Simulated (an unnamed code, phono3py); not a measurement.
# Phonon transport in BaO (Fm-3m)

Aim: the lattice thermal conductivity of BaO against temperature, and which phonons carry it.

Experimental results on record:
- thermal conductivity 2.3 W/m/K near room temperature (given in “Combining the AFLOW GIBBS and Elastic Libraries to efficiently and robustly screen thermo-mechanical properties of solids”, 2017, arXiv:1611.05714)
- thermal conductivity 2.3 W/m/K near room temperature (given in “Predicting the lattice thermal conductivity of solids by solving the Boltzmann transport equation: AFLOW - AAPL an automated, accurate and efficient framework”, 2017, arXiv:1611.05481)

Calculated with the unnamed code; DFT LDA, scalar-relativistic, plane waves, PAW.

The database entry behind the starting cell differs from later determinations by our own check (about 0.7 % short), so it need not match the best structure at ambient conditions.

### 1. Set-up

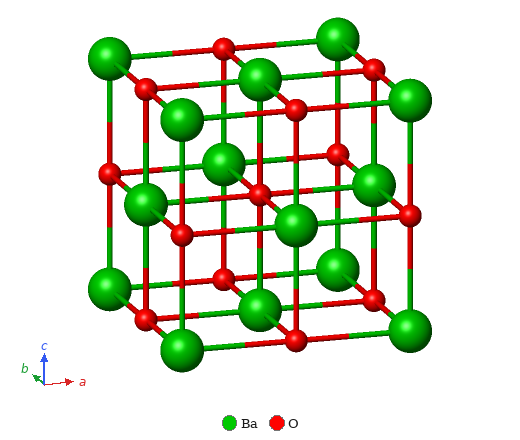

The cell as given, slightly off an axis (barium green, oxygen red). This picture shows the conventional cell, with its axes. Some periodic images of atoms are drawn too.

### 2. Probe on a coarse mesh

A cheap single point shows whether the cell is a metal or an insulator and how far it is from rest; that sets the k-mesh and the occupations of what follows.

The input, input.yaml:

```yaml
crystal:
  lattice:
    - [0.0, 2.75, 2.75]
    - [2.75, 0.0, 2.75]
    - [2.75, 2.75, 0.0]
  atoms:
    - { symbol: Ba, position: [0.0, 0.0, 0.0] }
    - { symbol: O, position: [0.5, 0.5, 0.5] }
kpoints:
  mp_grid: { grid: [6, 6, 6] }
hamiltonian:
  xc: lda
scf:
  occupations: { method: gaussian, width: 0.1 }
output:
  forces: true
  stress: true
  eigenvalues: true
```

The run is started by

```
$ dft run input.yaml --threads 4 --pin off --max-ram 16384MiB --backend cpu --events-out ev --progress --plain --runs-dir out
```

Numbers of over 12 decimals in the logs are rounded to 6 here.

The log of the run:

```text
Engine: dft, aarch64-unknown-linux-gnu
Pseudopotentials: kind: paw
Pseudopotential: Ba, paw, valence charge 10, recommended cutoff 420 eV (normal), Ba.paw
Pseudopotential: O, paw, valence charge 6, recommended cutoff 420 eV (normal), O.paw
Functional definition: SPW92
  exchange = slater_x
  correlation = pw_c
Crystal: 2 atoms, lattice volume = 41.594 Å³
Basis set: ecut = 420 eV, 869 PW (Γ)
Bands: 12, of which v1, the nominal top of the filled ones, is band 8 counted from 1 (7 counted from 0)
Symmetry: 48 space group operations
Space group: Fm-3m (ITA 225), of the structure as read, at distance tolerance 3.5e-5 Å
k-points: 16 of 216
Non-local potential: Ba, projectors of the file, l = 0: 3, l = 1: 2, l = 2: 2, l = 3: 2
Non-local potential: O, projectors of the file, l = 0: 2, l = 1: 2, l = 2: 1
PAW form: soft (Blöchl's): semilocal exchange-correlation on the pseudo side does not see the compensation charge
PAW frozen core: Ba, regenerated for the run's functional, and the local potential with it (the file was generated under x = pbe(κ = 0.804, μ = 0.219515), c = pbe(β = 0.066725))
PAW frozen core: O, regenerated for the run's functional, and the local potential with it (the file was generated under x = pbe(κ = 0.804, μ = 0.219515), c = pbe(β = 0.066725))
PAW one-centre angular grid: Ba, 194 points (default); XC on 64 Gauss nodes
PAW one-centre angular grid: O, 110 points (default); XC on 64 Gauss nodes
Initial density: superposition of atomic densities (neutral atoms: chi_scale 0, normalization atom), corrected by the library's trained network
Initial wavefunctions: pseudopotential atomic-orbital guess
Functional: x = slater, c = lda
SCF iter   1: F=—  HF=-6337.609120 eV  |F-HF|=—  |Δ(HF+E_count)|=         —  Δρ=1.44e-2  dr2=9.47e-2  ethr=1.77e-3  ⟨swp⟩=7.6  Hψ=1506  notcnv=0
preconditioner: auto → none  [insulator: Δε(μ)=1.575 eV  Ē_g=13.089 eV  σ=0.100 eV  W_gap=1.00  n_scr=14 (ndim 8)  ℏωp=21.5 eV  f_vac=0.000  D(μ)=0.00/eV (n_scr^D=0)  ε∞_Penn≈3.7]
SCF iter   2: F=—  HF=-6337.588525 eV  |F-HF|=—  |Δ(HF+E_count)|=   2.06e-2  Δρ=3.08e-3  dr2=4.63e-3  ethr=5.92e-4  ⟨swp⟩=2.4  Hψ=408  notcnv=0
SCF iter   3: F=—  HF=-6337.587663 eV  |F-HF|=—  |Δ(HF+E_count)|=   8.63e-4  Δρ=7.92e-4  dr2=9.85e-5  ethr=2.89e-5  ⟨swp⟩=2.0  Hψ=229  notcnv=0
SCF iter   4: F=—  HF=-6337.587639 eV  |F-HF|=—  |Δ(HF+E_count)|=   2.33e-5  Δρ=1.69e-4  dr2=1.09e-5  ethr=6.16e-7  ⟨swp⟩=2.0  Hψ=245  notcnv=0
iter 5 did not close the SCF: its close was put off for the readings that it lacked (scf_convergence_deferred on its scf_iter line)
SCF iter   5: F=-6337.587637 eV  HF=-6337.587637 eV  |F-HF|=1.75e-8  |Δ(HF+E_count)|=   2.21e-6  Δρ=1.04e-5  dr2=2.82e-8  ethr=6.84e-8  ⟨swp⟩=2.0  Hψ=264  notcnv=0
SCF iter   6: F=-6337.587637 eV  HF=-6337.587637 eV  |F-HF|=9.96e-9  |Δ(HF+E_count)|=   1.06e-9  Δρ=5.14e-6  dr2=1.12e-8  ethr=1.76e-10  ⟨swp⟩=3.7  Hψ=964  notcnv=0
SCF 1 converged in 6 iterations: F = -6337.587637 eV  dr2 = 1.12e-8
  greatest PAW one-centre occupation: 0.956 electrons in one spin orbital (limit 2), on the Ba atom at site 0 (counted from 0), in its partial waves of l = 0
SCF converged after 6 iterations
Free energy (F): -6337.587637 eV
Harris-Foulkes:  -6337.587637 eV  (|F-HF|=9.96e-9)
Internal energy: -6337.587637 eV  (E = F + TS)
E sigma→0 (E₀):  -6337.587637 eV
Fermi energy:    9.400663 eV
--- Per-component energies (eV) ---
  E_band       = -15.473320
  E_kinetic    = 343.881364
  E_local      = -554.709128  (includes V_loc(G=0)·N_el)
  E_nonlocal   = 110.042551
  E_hartree    = 195.755654
  E_xc         = -241.179270
  E_vxc        = -231.392898  (∫ρ·V_xc dr)
  E_paw        = -5204.325702  (= ΣΔE_a)
  E_vpaw       = -74.806701  (= ΣTr[D̂ρ^β])
  E_aug_tail   = 0.002448  (compensation charges beyond the density's cutoff)
  E_ewald      = -987.434990
  E_core_change = 0.379437  (= ΣΔE_core)
  E_smearing   = -0.000000  (= −TS)
  E_closure    = -0.000000  (closes the sum)
  Σ components = -6337.587637   (vs F -6337.587637, Δ=0.00e0)
--- Forces (eV/Å), atoms counted from 1 ---
  atom   1  Ba     0.00000000    -0.00000000    -0.00000000
  atom   2  O      0.00000000     0.00000000     0.00000000
  max |Σ_I F_I| component: 3.54e-29 eV/Å
--- Stress (GPa, compression-positive) ---
       -2.866976      -0.000000       0.000000
        0.000000      -2.866976      -0.000000
        0.000000       0.000000      -2.866976
  P = ⅓ Tr σ = -2.8670 GPa (-28.670 kbar)
--- Band table (eV; the first three rows and the last of 16) ---
  k-point 0: bands = [... 4 lower, -1.6661, 7.9576, 7.9576, 7.9576, 11.9328, 13.1557, 13.1557, 13.1557]
  k-point 1: bands = [... 4 lower, -1.6991, 7.4282, 7.6471, 7.6471, 12.7356, 13.1369, 13.6307, 13.6307]
  k-point 2: bands = [... 4 lower, -1.7629, 6.6589, 7.1163, 7.1163, 12.9497, 14.8312, 14.8312, 15.1498]
  k-point 15: bands = [... 4 lower, -1.8767, 7.2945, 8.1854, 8.3532, 11.5864, 14.4357, 15.2944, 17.7579]
```

It took 0.31 s on 4 threads of Arm Neoverse V2, shared host; peak memory 0.27 GiB; 0.74 s of CPU time.

Numbers from this step:

| Property | Result |
| --- | --- |
| pressure | -2.867 GPa |
| gap on the k-mesh | 1.827 eV |
| volume per atom | 20.80 Å³ |

The start is under -2.9 GPa at this level and looks like an insulator or semiconductor on this mesh.

### 3. Finding the static equilibrium

The vibrations must be taken about the equilibrium of this functional, not about the starting cell, so the structure is relaxed.

input.yaml, the sections that differ from step 2:

```yaml
kpoints:
  mp_grid: { grid: [8, 8, 8] }
scf:
  occupations: { method: gaussian, width: 0.02 }
output:
  forces: true
  stress: true
  eigenvalues: true
  write_density: true
  write_potential: true
  elf: true
  volumetric_format: npy
relax:
  adjacent_minimum: "off"
  f_tol: 0.005
  max_steps: 80
  cell: { stress_tol: 0.05 }
# crystal, hamiltonian: as in step 2
```

The log of the run:

```text
[...]
Crystal: 2 atoms, lattice volume = 41.594 Å³
Basis set: ecut = 420 eV, 869 PW (Γ)
Bands: 12, of which v1, the nominal top of the filled ones, is band 8 counted from 1 (7 counted from 0)
Symmetry: 48 space group operations
[...]
k-points: 29 of 512
[...]
SCF iter   1: F=—  HF=-6337.609394 eV  |F-HF|=—  |Δ(HF+E_count)|=         —  Δρ=1.46e-2  dr2=9.67e-2  ethr=1.77e-3  ⟨swp⟩=8.8  Hψ=2938  notcnv=0
[...]
SCF iter   6: F=-6337.587885 eV  HF=-6337.587885 eV  |F-HF|=9.84e-9  |Δ(HF+E_count)|=   2.56e-8  Δρ=5.01e-6  dr2=1.10e-8  ethr=6.25e-10  ⟨swp⟩=8.4  Hψ=2197  notcnv=0
SCF 1 converged in 6 iterations: F = -6337.587885 eV  dr2 = 1.10e-8
[...]
relax step   1: F+E_penalty+E_count = -6337.58788527 eV  Δ(F+E_penalty+E_count) = +0.000e0 eV  max|allowed force component| = 2.064e-29 eV/Å  Δτ_max = 0.0000 Å  P = -2.868 GPa  Ω = 41.594 Å³  (6 SCF iters, dr2 threshold 1.00e-7 eV, accepted)
Crystal: 2 atoms, lattice volume = 37.250 Å³
Basis set: ecut = 420 eV, 725 PW (Γ)
[...]
iter 1 solved again at ethr=4.50e-5 eV; its pass at ethr=3.10e-3 eV (dr2=7.20e-3 eV) is discarded
[...]
SCF iter   6: F=-6337.545407 eV  HF=-6337.545407 eV  |F-HF|=5.46e-12  |Δ(HF+E_count)|=  1.60e-10  Δρ=1.89e-7  dr2=5.15e-12  ethr=6.52e-12  ⟨swp⟩=5.6  Hψ=1792  notcnv=0
SCF 2 converged in 6 iterations: F = -6337.545407 eV  dr2 = 5.15e-12
[...]
relax step   2: F+E_penalty+E_count = -6337.54540658 eV  Δ(F+E_penalty+E_count) = +4.248e-2 eV  max|allowed force component| = 6.541e-30 eV/Å  Δτ_max = 0.0000 Å  P = +7.859 GPa  Ω = 37.250 Å³  energy of the carried Pulay correction = +1.145e-2 eV  (6 SCF iters, dr2 threshold 2.00e-7 eV, rejected (line search))
Crystal: 2 atoms, lattice volume = 40.336 Å³
Basis set: ecut = 420 eV, 749 PW (Γ)
[...]
SCF iter   7: F=-6337.604002 eV  HF=-6337.604002 eV  |F-HF|=9.09e-13  |Δ(HF+E_count)|=    0.00e0  Δρ=4.95e-8  dr2=8.05e-13  ethr=1.00e-12  ⟨swp⟩=5.5  Hψ=1391  notcnv=0
SCF 3 converged in 7 iterations: F = -6337.604002 eV  dr2 = 8.05e-13
relax step   3: F+E_penalty+E_count = -6337.60400195 eV  Δ(F+E_penalty+E_count) = -1.612e-2 eV  max|allowed force component| = 8.645e-30 eV/Å  Δτ_max = 0.0000 Å  P = -0.360 GPa  Ω = 40.336 Å³  energy of the carried Pulay correction = +3.189e-3 eV  (7 SCF iters, accepted)
[...]
relax step   4: F+E_penalty+E_count = -6337.60463621 eV  Δ(F+E_penalty+E_count) = -6.343e-4 eV  max|allowed force component| = 7.083e-30 eV/Å  Δτ_max = 0.0000 Å  P = +0.021 GPa  Ω = 40.162 Å³  energy of the carried Pulay correction = +3.639e-3 eV  (6 SCF iters, dr2 threshold 2.00e-7 eV, accepted)
[...]
relax step   5: F+E_penalty+E_count = -6337.60146194 eV  Δ(F+E_penalty+E_count) = +3.174e-3 eV  max|allowed force component| = 8.940e-30 eV/Å  Δτ_max = 0.0000 Å  P = -0.108 GPa  Ω = 40.162 Å³  stress off target by 1.08e-1 GPa  SCF on the basis re-selected at this cell (its energy is not comparable with the rows above)  (6 SCF iters)
[...]
relax step   6: F+E_penalty+E_count = -6337.60160236 eV  Δ(F+E_penalty+E_count) = -1.404e-4 eV  max|allowed force component| = 1.379e-29 eV/Å  Δτ_max = 0.0000 Å  P = -0.004 GPa  Ω = 40.115 Å³  energy of the carried Pulay correction = +1.237e-4 eV  (6 SCF iters, accepted)
[...]
SCF iter   8: F=-6337.601580 eV  HF=-6337.601580 eV  |F-HF|=2.73e-12  |Δ(HF+E_count)|=    0.00e0  Δρ=1.05e-8  dr2=4.46e-14  ethr=1.00e-12  ⟨swp⟩=3.0  Hψ=1264  notcnv=0
SCF 7 converged in 8 iterations: F = -6337.601580 eV  dr2 = 4.46e-14
relax step   7: F+E_penalty+E_count = -6337.60157951 eV  Δ(F+E_penalty+E_count) = +2.284e-5 eV  max|allowed force component| = 1.494e-29 eV/Å  Δτ_max = 0.0000 Å  P = -0.006 GPa  Ω = 40.115 Å³  stress off target by 6.46e-3 GPa  SCF on the basis re-selected at this cell (its energy is not comparable with the rows above)  (8 SCF iters)
[...]
SCF converged after 8 iterations
Free energy (F): -6337.601580 eV
[...]
Internal energy: -6337.601580 eV  (E = F + TS)
E sigma→0 (E₀):  -6337.601580 eV
Fermi energy:    9.857302 eV
[...]
--- Stress (GPa, compression-positive) ---
       -0.006464      -0.000000      -0.000000
       -0.000000      -0.006464      -0.000000
       -0.000000      -0.000000      -0.006464
  P = ⅓ Tr σ = -0.0065 GPa (-0.065 kbar)
--- Band table (eV; the first three rows and the last of 29) ---
  k-point 0: bands = [... 4 lower, -1.0844, 8.3717, 8.3717, 8.3717, 12.6120, 13.6469, 13.6469, 13.6469]
  k-point 1: bands = [... 4 lower, -1.1050, 8.0343, 8.1710, 8.1710, 13.2287, 13.4451, 13.9282, 13.9282]
  k-point 2: bands = [... 4 lower, -1.1536, 7.4052, 7.7427, 7.7427, 13.2379, 14.7045, 14.7045, 14.8917]
  k-point 28: bands = [... 4 lower, -1.1424, 7.3782, 8.7447, 8.7447, 13.3937, 13.3937, 16.1633, 18.4343]
--- Relaxed structure (5 steps of the walk, 4 accepted, 2 SCFs on fresh bases) ---
  F+E_penalty+E_count = -6337.60157951 eV   max|allowed force component| = 1.494e-29 eV/Å   (the final SCF, on the basis selected at the relaxed cell)
  cell:  # Å, volume = 40.1147 Å³
    - [0, 2.717009, 2.717009]
    - [2.717009, 0, 2.717009]
    - [2.717009, 2.717009, 0]
  atoms:
    - { symbol: Ba, position: [0, 0, 0] }
    - { symbol: O, position: [0.5, 0.5, 0.5] }
```

Run time: 2.3 s. Hardware: 4 threads; peak memory 0.31 GiB; 7.4 s of CPU time.

Relaxation path:

```
step  energy less that of the first step (eV)  largest force component (eV/Å)  pressure (GPa)  volume (Å³)
   1                                   0.0000                          0.0000           -2.87        41.59
   2                                   0.0425                          0.0000            7.86        37.25
   3                                  -0.0161                          0.0000           -0.36        40.34
   4                                  -0.0168                          0.0000            0.02        40.16
  5*                                  -0.0136                          0.0000           -0.11        40.16
   6                                  -0.0137                          0.0000            0.00        40.11
  7*                                  -0.0137                          0.0000           -0.01        40.11
```

Relaxation steps marked * repeat the geometry before them on a plane-wave basis chosen anew for their cell, so energy and pressure can jump there. Relaxation step 2 was tried and not accepted.

The run keeps the 48 symmetry operations that it works with, so distortions that break them were not tested.

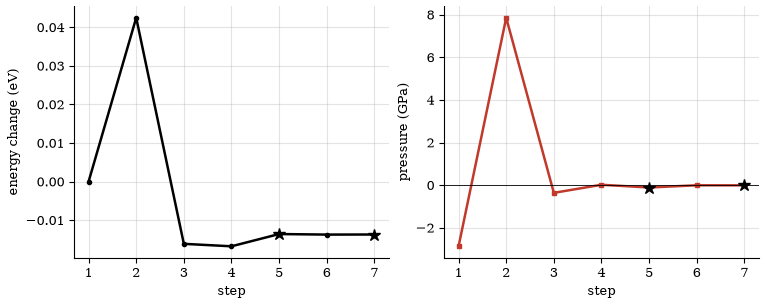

Energy and pressure along the relaxation. Stars mark steps on a basis chosen anew.

```
conventional cell, symmetrised  before  after  change
                         a (Å)   5.500  5.434  -1.2 %
                         b (Å)   5.500  5.434  -1.2 %
                         c (Å)   5.500  5.434  -1.2 %
              volume (Å³/atom)   20.80  20.06  -3.6 %
```

Final coordinates:

```
Ba O
1.0
     0.00000    2.71701    2.71701
     2.71701    0.00000    2.71701
     2.71701    2.71701    0.00000
Ba O
1 1
Cartesian
  0.0000 0.0000 0.0000
  2.7170 2.7170 2.7170
```

Numbers from this step:

```
pressure          : -0.006464 GPa
gap on the k-mesh : 1.685 eV
volume per atom   : 20.06 Å³
```

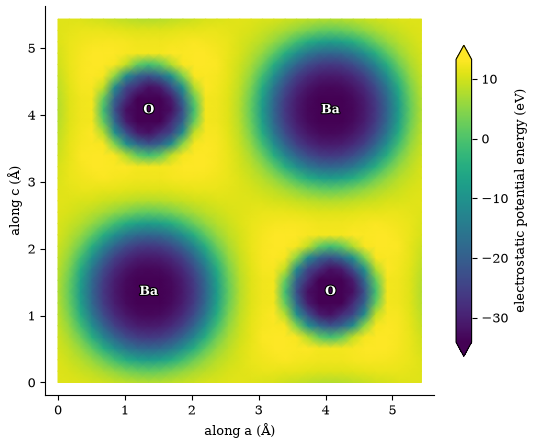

Electrostatic potential energy in the ac plane of the conventional cell at fractional y = 0.000, with atoms of Ba and O within 0.2 Å of it. With pseudopotentials it is smooth inside the atoms' cores, unlike the true potential. The map starts off the cell's origin, so that atoms lie inside it.

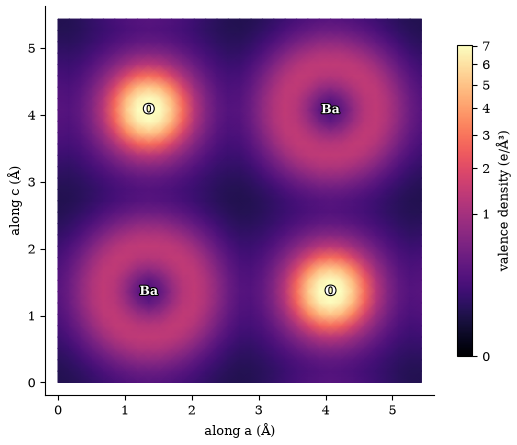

Valence density in the ac plane of the conventional cell at fractional y = 0.000, with atoms of Ba and O within 0.2 Å of it. It is the smooth field of the valence electrons, not physical close to the nuclei. The map starts off the cell's origin, so that atoms lie inside it. The colour scale is stretched toward low values.

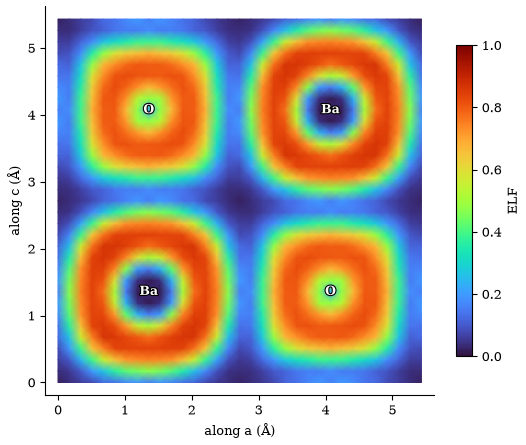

ELF in the ac plane of the conventional cell at fractional y = 0.000, with atoms of Ba and O within 0.2 Å of it. It is the smooth field of the valence electrons, not physical close to the nuclei. The map starts off the cell's origin, so that atoms lie inside it.

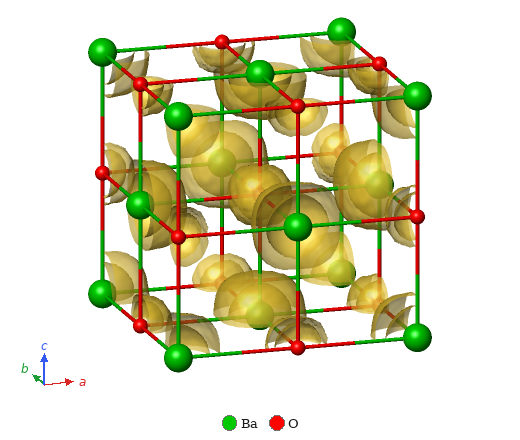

Surface of ELF = 0.8.

The relaxation ends with a pressure of -0.01 GPa.

### 4. Relaxing to small residual forces and stress

The thresholds are tightened for a last relaxation ahead of the phonons, and where mesh or smearing change with them the cell follows.

The input, input.yaml:

```yaml
crystal:
  lattice:
    - [0.0, 2.7170090064, 2.7170090064]
    - [2.7170090064, 0.0, 2.7170090064]
    - [2.7170090064, 2.7170090064, 0.0]
  atoms:
    - { symbol: Ba, position: [0.0, 0.0, 0.0] }
    - { symbol: O, position: [0.5, 0.5, 0.5] }
kpoints:
  mp_grid: { grid: [9, 9, 9] }
hamiltonian:
  xc: lda
scf:
  occupations: { method: fixed }
output:
  forces: true
  stress: true
  eigenvalues: true
relax:
  adjacent_minimum: "off"
  f_tol: 0.001
  max_steps: 60
  cell: { stress_tol: 0.01 }
```

The log of the run:

```text
[...]
Crystal: 2 atoms, lattice volume = 40.115 Å³
Basis set: ecut = 420 eV, 749 PW (Γ)
Bands: 12, of which v1, the nominal top of the filled ones, is band 8 counted from 1 (7 counted from 0)
Symmetry: 48 space group operations
[...]
k-points: 35 of 729
[...]
k-point 34: bands = [... 4 lower, -1.1641, 7.3916, 8.6161, 8.6924, 12.9381, 13.9963, 16.2477, 18.2098]
--- Relaxed structure (1 steps of the walk, 1 accepted, 1 SCFs on fresh bases) ---
[...]
cell:  # Å, volume = 40.1147 Å³
    - [0.0, 2.7170090064, 2.7170090064]
    - [2.7170090064, 0.0, 2.7170090064]
    - [2.7170090064, 2.7170090064, 0.0]
  atoms:
    - { symbol: Ba, position: [0.0, 0.0, 0.0] }
    - { symbol: O, position: [0.5, 0.5, 0.5] }
[key lines of the parts left out:]
SCF converged after 7 iterations
Free energy (F): -6337.601581 eV
Fermi energy:    8.977085 eV
P = ⅓ Tr σ = -0.0066 GPa (-0.066 kbar)
```

Elapsed: 0.81 s, on 4 threads; peak memory 0.3 GiB; 2.5 s of CPU time.

Little changed from the start: no atom moved by 0.005 Å and no cell edge by 0.1 %.

Numbers from this step:

```
pressure          : -0.006598 GPa
gap on the k-mesh : 1.774 eV
```

The residual pressure is -0.0066 GPa, small enough for phonons.

(Part 1 of 3 ends here.)

[Logs are printed without paths, hosts, clocks, repeated set-up lines and the standing remarks that a program may print on its own settings, such as how far it seeks lower states.]

[Hosts, paths, dates, database ids (printed as entryN), source tags and the programs' standing remarks are cut or masked in the printed files.]

[A step with changed settings may run another functional than the one named; its input shows which.]
